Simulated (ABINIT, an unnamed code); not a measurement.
# A GW chain in ABINIT: LiF (Griceite), part 3 of 3

Wanted: ground state, empty states, screening and self-energy for LiF (Griceite).

ABINIT 10.8.3.22 (patched build); LDA and many-body steps on it, plane waves. Known limits of the many-body steps: not at the basis limit.

So far. Step 4 (Empty states on the mesh, 6×6×6 mesh, 23 bands): On this mesh the gap is 8.864 eV. Step 5 (Screening, 6×6×6 mesh, 19 bands, screening to 119.7 eV): Local fields lower ε∞ by 4 %.

## Step 6: Self-energy, 6×6×6 mesh, 19 bands, screening to 119.7 eV

The self-energy is evaluated for the states that the input lists, and the levels follow from it, in one-shot runs by the linearised quasiparticle equation.

This step: G0W0 on LDA, plane waves, norm-conserving pseudopotentials.

Contents of run.abi:

```
acell 3*1.0 Angstrom
rprim 
  -0.000000000000 2.014000000000 2.014000000000
  2.014000000000 -0.000000000000 2.014000000000
  2.014000000000 2.014000000000 -0.000000000000
ntypat 2
znucl 3 9
natom 2
typat 1 2
xred 
  0.000000000000 0.000000000000 0.000000000000
  0.500000000000 0.500000000000 0.500000000000
pp_dirpath "pseudos"
pseudos "Li.upf, F.upf"
ecut 36
ngkpt 6 6 6
nshiftk 1
shiftk 0 0 0
kptopt 1
chksymbreak 0
istwfk *1
occopt 1
irdwfk 1
optdriver 4
nband 19
gwcalctyp 0
ecutsigx 36
symsigma 1
nkptgw 1
kptgw 
  0.0000000000 0.0000000000 0.0000000000
bdgw 
  3 9
ecuteps 4.4
irdscr 1
ppmodel 1
indata_prefix "in"
outdata_prefix "out"
tmpdata_prefix "tmp"
```

Started as:

```console
abinit run.abi > log
```

Numbers of over 12 decimals in the logs are rounded to 6 here.

Log:

```text
.Version 10.8.3.22 of ABINIT. v10.8.2 released Aug 2026.

 Symmetries : space group Fm -3 m (#225); Bravais cF (face-center cubic)
[... echo of the input left out ...]
== DATASET  1 ==================================================================
-   mpi_nproc: 1, omp_nthreads: -1 (-1 if OMP is not activated)

--- !DatasetInfo
iteration_state: {dtset: 1, }
dimensions: {natom: 2, nkpt: 16, mband: 19, nsppol: 1, nspinor: 1, nspden: 1, mpw: 1158, }
cutoff_energies: {ecut:  36.0, pawecutdg:  -1.0, }
electrons: {nelect:   1.00000000E+01, charge:   0.00000000E+00, occopt:   1.00000000E+00, tsmear:   1.00000000E-02, }

 SIGMA: Calculation of the GW corrections

 Based on a program developped by R.W. Godby, V. Olevano, G. Onida, and L. Reining.
 Incorporated in ABINIT by V. Olevano, G.-M. Rignanese, and M. Torrent.
.Using double precision arithmetic ; gwpc =  8

[... cell and pseudopotentials left out ...]
--------------------------------------------------------------------------------

 ==== K-mesh for the wavefunctions ====
 Number of points in the irreducible wedge :    16
[... list of points left out ...]
 Together with 48 symmetry operations and time-reversal symmetry
 yields   216 points in the full Brillouin Zone.

 ==== Q-mesh for screening function ====
 Number of points in the irreducible wedge :    16
[... list of points left out ...]
 Together with 48 symmetry operations and time-reversal symmetry
 yields   216 points in the full Brillouin Zone.

 vcoul_init : cutoff-mode = AUXILIARY_FUNCTION
 q-points for optical limit:   1
     1)      0.000010    0.000020    0.000030
 setmesh: FFT mesh size selected  =    30x   30x   30
          total number of points  =        27000

 Number of electrons calculated from density =   10.0000; Expected =   10.0000
 average of density, n =  0.090697
 r_s =    1.3807
 omega_plasma =   29.0505 [eV]

 === KS Band Gaps ===
  >>>> For spin  1
   Minimum direct gap =   8.8641 [eV], located at k-point      :   0.0000  0.0000  0.0000
   Fundamental gap    =   8.8641 [eV], Top of valence bands at :   0.0000  0.0000  0.0000
                                       Bottom of conduction at :   0.0000  0.0000  0.0000
 SIGMA fundamental parameters:
 PLASMON POLE MODEL  1
 number of plane-waves for SigmaX                 1139
 number of plane-waves for SigmaC and W             59
 number of plane-waves for wavefunctions          1139
 number of bands                                    19
 number of independent spin polarizations            1
 number of spinorial components                      1
 number of k-points in IBZ                          16
 number of q-points in IBZ                          16
 number of symmetry operations                      48
 number of k-points in BZ                          216
 number of q-points in BZ                          216
 number of frequencies for dSigma/dE                 9
 frequency step for dSigma/dE [eV]                0.25
 number of omega for Sigma on real axis              0
 max omega for Sigma on real axis  [eV]           0.00
 zcut for avoiding poles [eV]                     0.10

 EPSILON^-1 parameters (SCR file):
 dimension of the eps^-1 matrix on file             59
 dimension of the eps^-1 matrix used                59
 number of plane-waves for wavefunctions          1139
 number of bands                                    19
 number of q-points in IBZ                          16
 number of frequencies                               2
 number of real frequencies                          1
 number of imag frequencies                          1

 matrix elements of self-energy operator (all in [eV])

 Perturbative Calculation

--- !SelfEnergy_ee
iteration_state: {dtset: 1, }
kpoint     : [   0.000,    0.000,    0.000, ]
spin       : 1
KS_gap     :    8.864
QP_gap     :   13.581
Delta_QP_KS:    4.717
data: !SigmaeeData |
     Band     E0 <VxcDFT>   SigX SigC(E0)      Z dSigC/dE  Sig(E)    E-E0       E
        3  -1.366 -22.703 -30.606   5.018   0.826  -0.211 -25.086  -2.383  -3.748
        4  -1.366 -22.703 -30.606   5.018   0.826  -0.211 -25.086  -2.383  -3.748
        5  -1.366 -22.703 -30.606   5.018   0.826  -0.211 -25.086  -2.383  -3.748
        6   7.499 -12.219  -6.791  -2.806   0.890  -0.123  -9.884   2.334   9.833
        7  22.133 -10.804  -3.125  -3.569   0.873  -0.146  -7.218   3.586  25.720
        8  22.133 -10.804  -3.125  -3.569   0.873  -0.146  -7.218   3.586  25.720
        9  22.133 -10.804  -3.125  -3.569   0.873  -0.146  -7.218   3.586  25.720

== END DATASET(S) ==============================================================
================================================================================

 -outvars: echo values of variables after computation  --------
           etotal      0.0000000000E+00
            nband          19
             nkpt          16
          spgroup         225
 [... the other variables as echoed above ...]

 Calculation completed.
```

This step gave:

| Item | Value |
| --- | --- |
| G0W0 gap on the points computed | 13.58 eV |
| starting gap on the mesh | 8.864 eV |
| k of the valence top | 0, 0, 0 |
| k of the conduction bottom | 0, 0, 0 |
| Z at the valence top | 0.826 |
| Z at the conduction bottom | 0.89 |
| least direct G0W0 gap on the computed points | 13.58 eV |

The gap on the mesh goes from 8.86 eV to 13.58 eV, a correction of +4.72 eV.

Limits: finite bands, cutoff and mesh. v1 is the top filled band, c1 the lowest empty one. The levels before and after the correction (eV, zero at the valence-band top of each column):

|  | conduction bottom | valence top |
| --- | --- | --- |
| Kohn-Sham | 8.86 | 0.00 |
| G0W0 | 13.58 | 0.00 |

|  | level | energy (eV) |
| --- | --- | --- |
| Kohn-Sham | Γ v3-v1 | 0.000 |
| Kohn-Sham | Γ c1 | 8.864 |
| Kohn-Sham | Γ c2-c4 | 23.499 |
| G0W0 | Γ v3-v1 | 0.000 |
| G0W0 | Γ c1 | 13.581 |
| G0W0 | Γ c2-c4 | 29.468 |

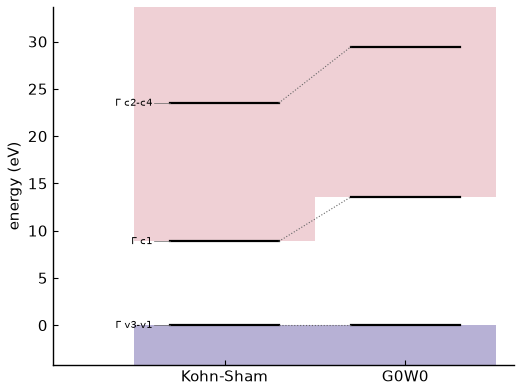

Levels before and after the correction. Shaded: valence and conduction bands.

## Step 8: Summary of results

| Property | Result |
| --- | --- |
| LDA gap | 8.86 eV, indirect (only 1 meV under the direct gap) |
| G0W0 gap on the mesh | 13.58 eV |
| GW settings | 6×6×6 mesh, 19 bands, screening to 119.7 eV, Godby-Needs plasmon pole |
| known limits | not at the basis limit |

G0W0 moves the gap on the mesh from 8.86 eV to 13.58 eV (+4.72 eV), with Z of 0.83 and 0.89 at the edges. Local fields lower the RPA ε∞ on this mesh from 2.10 to 2.01. Only 1 of the mesh's irreducible points was corrected, so a valley elsewhere could overtake. Bands and cutoff are finite, so the gap is not at the basis limit. The miss can reach some tenths of an eV and take either sign; the mesh is an error of its own. In the G0W0 run levels were corrected at 1 k point alone, so a gap called «on the mesh» is the least over those, and an edge elsewhere would be missed.

[Paths, hosts, dates, memory and timing lines, banners, echoed tables and standing remarks are left out of the program output.]

[Logs are printed without paths, hosts, clocks, repeated set-up lines and the standing remarks that a program may print on its own settings, such as how far it seeks lower states.]

[Runs of the session that timed out or met a known fault of the program may be left out.]

[Hosts, paths, dates, database ids (printed as entryN), source tags and the programs' standing remarks are cut or masked in the printed files.]

[G0W0 gaps are taken among the corrected bands and points alone; a level outside them can change the order at an edge.]

[Where the unnamed code stands beside ABINIT at settings called matched, ABINIT's density can come from a denser mesh and the files from another edition; pairs whose starting gaps differed by over 0.03 eV were left out, so agreement reads better than it is.]
